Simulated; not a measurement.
# Single-point calculation of In2O3

- system: In2O3 (R-3c, 10 atoms in the cell)
- method: DFT PBE, scalar-relativistic, plane waves, PAW, no spin polarisation

The structure derives from an entry of the Crystallography Open Database. Figures and captions count atoms from 1; the log counts them from 0 in places.

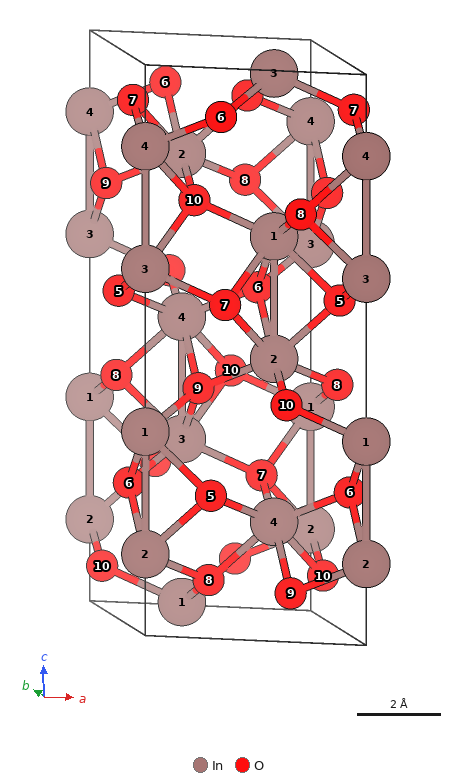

The structure as given in the input (ball-and-stick view of the cell 3 times as large as that of the calculation, set on its symmetry axes, seen slightly off an axis; atoms are numbered from 1 in the order of the input). Near neighbours in the crystal (not all of them lie inside the picture): In has 1 In at 3.01 Å and 6 O at 2.14 to 2.23 Å; O has 4 In at 2.14 to 2.23 Å.

### Input
```yaml
crystal:
  lattice:
    - [2.7875465222, 1.609390735, 4.6725]
    - [-2.7875465222, 1.609390735, 4.6725]
    - [0.0, -3.2187814699, 4.6725]
  atoms:
    - { symbol: In, position: [0.357202137, 0.357202137, 0.357202137] }
    - { symbol: In, position: [0.142797863, 0.142797863, 0.142797863] }
    - { symbol: In, position: [0.642797863, 0.642797863, 0.642797863] }
    - { symbol: In, position: [0.857202137, 0.857202137, 0.857202137] }
    - { symbol: O, position: [0.5465056545, 0.9534943455, 0.25] }
    - { symbol: O, position: [0.25, 0.5465056545, 0.9534943455] }
    - { symbol: O, position: [0.9534943455, 0.25, 0.5465056545] }
    - { symbol: O, position: [0.4534943455, 0.0465056545, 0.75] }
    - { symbol: O, position: [0.75, 0.4534943455, 0.0465056545] }
    - { symbol: O, position: [0.0465056545, 0.75, 0.4534943455] }
basis:
  ecutwfc: 520.0
kpoints:
  mp_grid: { grid: [6, 6, 6] }
hamiltonian:
  xc: pbe
scf:
  occupations: { method: gaussian, width: 0.05 }
output:
  forces: true
  stress: true
  eigenvalues: true
  write_density: true
  write_potential: true
  elf: true
  volumetric_format: npy
```

Machine: 2 threads of Intel Xeon @ 2.90GHz (Ice Lake), 32 GiB of memory available, shared host.

Run as:
```bash
dft run input.yaml --threads 2 --pin off --max-ram 4096MiB --backend cpu --events-out ev --progress --plain --runs-dir out
```

### What the program printed
```
Engine: dft, x86_64-unknown-linux-gnu
Pseudopotentials: kind: paw
Pseudopotential: In, paw, valence charge 13, recommended cutoff 420 eV (normal), In.paw
Pseudopotential: O, paw, valence charge 6, recommended cutoff 420 eV (normal), O.paw
Functional definition: PBE
  parameter kappa = 0.804
  parameter beta = 0.06672455060314922
  exchange = pbe_x(kappa = kappa, mu = beta*pi^2/3)
  correlation = pbe_c(beta = beta)
Crystal: 10 atoms, lattice volume = 125.772 Å³
Basis set: ecut = 520 eV, 3401 PW (Γ), exchange–correlation on 90×90×90 points (8 copies of the dense FFT grid, shifted against one another)
Bands: 54, of which v1, the nominal top of the filled ones, is band 44 counted from 1 (43 counted from 0)
Symmetry: 12 space group operations
Space group: R-3c (ITA 167), of the structure as read, at distance tolerance 5.0e-5 Å
k-points: 32 of 216
Non-local potential: In, projectors of the file, l = 0: 2, l = 1: 2, l = 2: 2, l = 3: 2
Non-local potential: O, projectors of the file, l = 0: 2, l = 1: 2, l = 2: 1
PAW form: soft (Blöchl's): semilocal exchange-correlation on the pseudo side does not see the compensation charge
PAW one-centre angular grid: In, 590 points (default); XC on 64 Gauss nodes
PAW one-centre angular grid: O, 110 points (default); XC on 64 Gauss nodes
Initial density: superposition of atomic densities (neutral atoms: chi_scale 0, normalization atom), corrected by the library's trained network
Initial wavefunctions: pseudopotential atomic-orbital guess
Functional: x = pbe(κ = 0.804, μ = 0.2195149727645171), c = pbe(β = 0.06672455060314922)
SCF iter   1: F=—  HF=-25796.241871 eV  |F-HF|=—  |Δ(HF+E_count)|=         —  Δρ=1.33e-3  dr2=5.28e-4  ethr=1.77e-3  ⟨swp⟩=6.2  Hψ=7235  notcnv=0  defer=18
preconditioner: auto → Resta (q_TF=auto, 2.571 Å⁻¹)  ε∞=4.6  [insulator: Δε(μ)=1.213 eV  Ē_g=16.345 eV  σ=0.050 eV  W_gap=1.00  n_scr=26 (ndim 8)  ℏωp=31.1 eV  f_vac=0.014  D(μ)=0.00/eV (n_scr^D=0)  ε∞_Penn≈4.6]
SCF iter   2: F=—  HF=-25796.242584 eV  |F-HF|=—  |Δ(HF+E_count)|=   7.13e-4  Δρ=7.24e-4  dr2=1.38e-4  ethr=6.00e-7  ⟨swp⟩=2.4  Hψ=3511  notcnv=0  defer=74
SCF iter   3: F=—  HF=-25796.242952 eV  |F-HF|=—  |Δ(HF+E_count)|=   3.68e-4  Δρ=2.53e-4  dr2=6.65e-5  ethr=1.57e-7  ⟨swp⟩=2.0  Hψ=2959  notcnv=0  defer=74
SCF iter   4: F=—  HF=-25796.243028 eV  |F-HF|=—  |Δ(HF+E_count)|=   7.63e-5  Δρ=5.61e-5  dr2=3.84e-6  ethr=7.56e-8  ⟨swp⟩=2.0  Hψ=2123  notcnv=0  defer=74
SCF iter   5: F=—  HF=-25796.243030 eV  |F-HF|=—  |Δ(HF+E_count)|=   1.49e-6  Δρ=3.03e-5  dr2=1.04e-6  ethr=4.36e-9  ⟨swp⟩=2.2  Hψ=2874  notcnv=0  defer=74
SCF iter   6: F=—  HF=-25796.243029 eV  |F-HF|=—  |Δ(HF+E_count)|=   9.52e-8  Δρ=1.16e-5  dr2=1.63e-7  ethr=1.19e-9  ⟨swp⟩=2.1  Hψ=2025  notcnv=0  defer=74
SCF iter   7: F=-25796.243029 eV  HF=-25796.243029 eV  |F-HF|=1.64e-8  |Δ(HF+E_count)|=   2.09e-8  Δρ=3.95e-6  dr2=2.04e-8  ethr=1.14e-10  ⟨swp⟩=13.5  Hψ=12060  notcnv=0
SCF 1 converged in 7 iterations: F = -25796.243029 eV  dr2 = 2.04e-8
  greatest PAW one-centre occupation: 0.990 electrons in one spin orbital (limit 2), on the In atom at site 3 (counted from 0), in its partial waves of l = 2
```

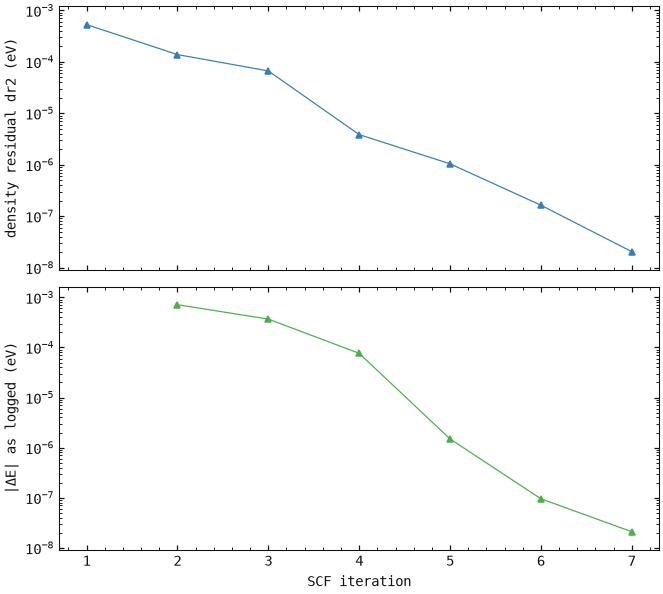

Convergence of the self-consistent field: density residual dr2 and size of the energy change against the SCF iteration. The residual falls at every step.

```
SCF converged after 7 iterations
Free energy (F): -25796.243029 eV
Harris-Foulkes:  -25796.243029 eV  (|F-HF|=1.64e-8)
Internal energy: -25796.243029 eV  (E = F + TS)
E sigma→0 (E₀):  -25796.243029 eV
Fermi energy:    9.692842 eV
--- Per-component energies (eV) ---
  E_band       = 45.332600
  E_kinetic    = 2036.115707
  E_local      = -5842.036565  (includes V_loc(G=0)·N_el)
  E_nonlocal   = 1775.198002
  E_hartree    = 2249.158364
  E_xc         = -1298.735691
  E_vxc        = -957.220209  (∫ρ·V_xc dr)
  E_paw        = -17593.229238  (= ΣΔE_a)
  E_vpaw       = -1465.044139  (= ΣTr[D̂ρ^β])
  E_aug_tail   = 0.004557  (compensation charges beyond the density's cutoff)
  E_ewald      = -7122.718165
  E_smearing   = -0.000000  (= −TS)
  E_closure    = 0.000000  (closes the sum)
  Σ components = -25796.243029   (vs F -25796.243029, Δ=0.00e0)
--- Forces (eV/Å), atoms counted from 1 ---
  atom   1  In     0.00000000     0.00000000     0.57826662
  atom   2  In     0.00000000    -0.00000000    -0.57826662
  atom   3  In    -0.00000000    -0.00000000    -0.57826662
  atom   4  In    -0.00000000     0.00000000     0.57826662
  atom   5  O      0.12032750     0.00000000    -0.00000000
  atom   6  O     -0.06016375     0.10420667    -0.00000000
  atom   7  O     -0.06016375    -0.10420667     0.00000000
  atom   8  O     -0.12032750    -0.00000000     0.00000000
  atom   9  O      0.06016375    -0.10420667     0.00000000
  atom  10  O      0.06016375     0.10420667    -0.00000000
  max |Σ_I F_I| component: 1.39e-17 eV/Å
--- Stress (GPa, compression-positive) ---
        5.525071       0.000000      -0.000000
        0.000000       5.525071       0.000000
       -0.000000       0.000000      13.134562
  P = ⅓ Tr σ = 8.0616 GPa (80.616 kbar)
--- Band table (eV; the first three rows and the last of 32) ---
  k-point 0: bands = ["-8.6005", "-7.6930", "-7.6930", "-7.4945", "-7.4945", "-7.2945", "-3.2823", "-3.2823", "-3.2187", "-3.1225", "-3.1225", "-2.9987", "-2.9646", "-2.9646", "-2.9452", "-2.9452", "-2.8793", "-2.8793", "-2.8361", "-2.7631", "-2.7631", "-2.7269", "-2.4597", "-2.4597", "-1.7586", "-1.7586", "3.5741", "3.5897", "5.0015", "5.0015", "5.7239", "6.1282", "6.3345", "6.3345", "6.5472", "8.2555", "8.2555", "8.6849", "8.7082", "8.7082", "8.8508", "8.8508", "8.9413", "8.9413", "10.2996", "14.5316", "15.3873", "15.9969", "18.1701", "18.3857", "18.6170", "18.6170", "18.9996", "18.9996"]
  k-point 1: bands = ["-8.5225", "-7.6848", "-7.6747", "-7.5532", "-7.5100", "-7.3403", "-3.2718", "-3.2507", "-3.2262", "-3.1395", "-3.1191", "-3.0027", "-2.9696", "-2.9594", "-2.9586", "-2.9497", "-2.8909", "-2.8694", "-2.7836", "-2.7621", "-2.7409", "-2.7225", "-2.4870", "-2.4416", "-1.8711", "-1.7967", "3.5879", "3.7030", "4.7084", "5.3438", "5.5004", "6.2095", "6.5642", "6.7665", "6.9504", "7.4790", "8.0747", "8.2385", "8.6140", "8.6731", "8.7855", "8.8059", "8.8941", "9.0468", "11.1737", "14.8365", "15.2470", "15.7532", "17.3520", "17.8168", "18.6097", "18.8129", "19.5040", "19.7234"]
  k-point 2: bands = ["-8.3096", "-7.7435", "-7.6531", "-7.6216", "-7.5513", "-7.4364", "-3.2628", "-3.2444", "-3.1762", "-3.1474", "-3.0941", "-3.0323", "-3.0172", "-2.9893", "-2.9324", "-2.9272", "-2.8847", "-2.8442", "-2.8179", "-2.7540", "-2.7521", "-2.6152", "-2.4616", "-2.3928", "-2.0968", "-1.9321", "3.7665", "4.0220", "4.2790", "5.3696", "5.9252", "6.3720", "6.5353", "7.0246", "7.2991", "7.4798", "7.7388", "7.8375", "8.3509", "8.4250", "8.5684", "8.5825", "8.9534", "9.0822", "12.5991", "14.9889", "15.0384", "15.1980", "16.8483", "17.4501", "18.4295", "18.9140", "19.2894", "19.5659"]
  k-point 31: bands = ["-7.9889", "-7.9889", "-7.5956", "-7.5956", "-7.5956", "-7.5956", "-3.2523", "-3.2523", "-3.1503", "-3.1503", "-3.1503", "-3.1503", "-3.0082", "-3.0082", "-3.0082", "-3.0082", "-2.7784", "-2.7784", "-2.7784", "-2.7784", "-2.6536", "-2.6536", "-2.2041", "-2.2041", "-2.2041", "-2.2041", "3.9371", "3.9371", "5.5731", "5.5731", "6.1490", "6.1490", "6.1490", "6.1490", "7.0934", "7.0934", "7.9730", "7.9730", "7.9730", "7.9730", "8.7896", "8.7896", "8.7896", "8.7896", "13.4721", "13.4721", "16.1363", "16.1363", "17.3742", "17.3742", "18.8828", "18.8828", "18.8828", "18.8828"]
```

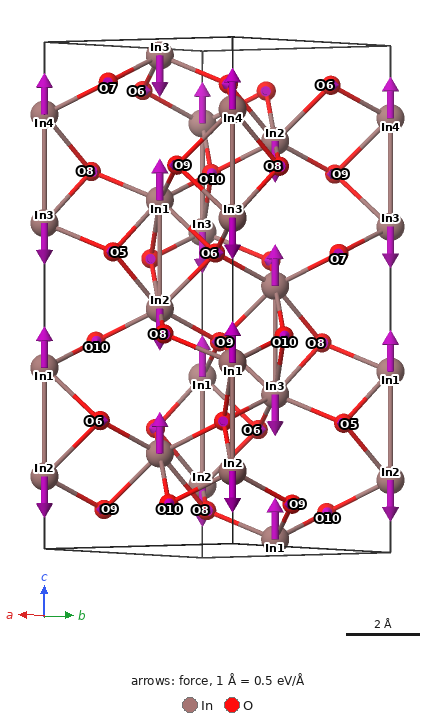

Forces on the atoms as pink arrows (ball-and-stick view of the cell 3 times as large as that of the calculation, set on its symmetry axes, seen at an oblique angle; atoms are numbered from 1 in the order of the input). The largest act on all 4 In atoms (0.58 eV/Å). The geometry is not a stationary point of this energy.

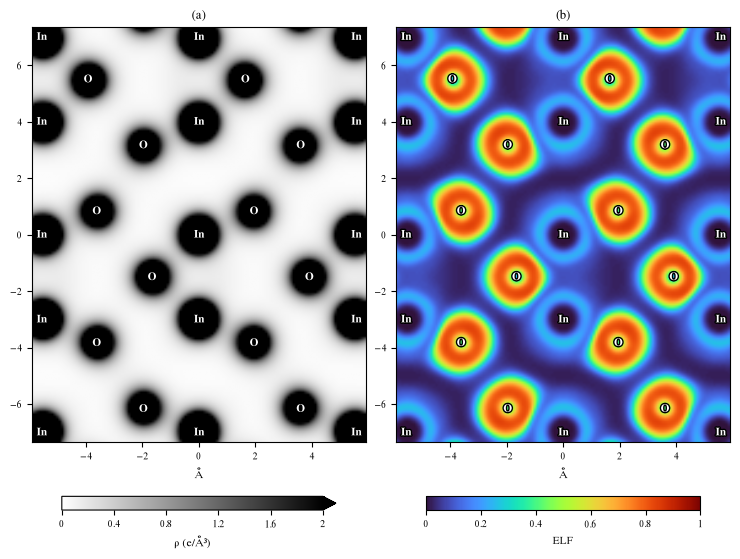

(a) valence electron density; (b) electron localisation function on the (010) plane of the conventional cell. The section cuts through In and O sites. In–O (2.14 Å): ρ is about 0.54 e/Å³ halfway; the ELF is about 0.15 at the midpoint. In–In (3.01 Å): the density is about 0.15 e/Å³ at the midpoint; the ELF is about 0.10 at the midpoint. In–O (2.23 Å): the density is about 0.44 e/Å³ at the midpoint; the ELF is about 0.15 at the midpoint. Away from the nuclei the density in this plane falls to 0.03 e/Å³ at its lowest. In a PAW calculation such maps are meaningful between the atoms, not at the nuclei.

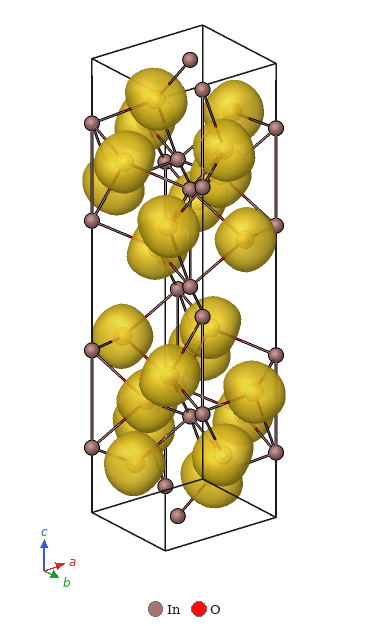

Isosurface of the ELF at 0.6 (yellow), seen at an oblique angle. Core shells and regions of very low density are left out. Sticks mark near contacts. The outline is the cell set on symmetry axes. Profiles from the grid: In–O (2.14 Å): the ELF is about 0.15 at the midpoint. In–In (3.01 Å): the ELF is about 0.10 at the midpoint.

### Key numbers

| quantity | value |
| --- | --- |
| outcome | converged |
| space group (tolerance 0.01 Å) | R-3c (167) |
| electrons treated | 88 |
| free energy | −25796.2430 eV |
| Fermi energy | 9.693 eV |
| gap on the k-point mesh | 1.22 eV |
| pressure | 8.06 GPa |
| largest force (length of the vector) | 0.578 eV/Å |
| wall time | 9.2 s (CPU time 18 s) |
| peak memory | 0.63 GiB |
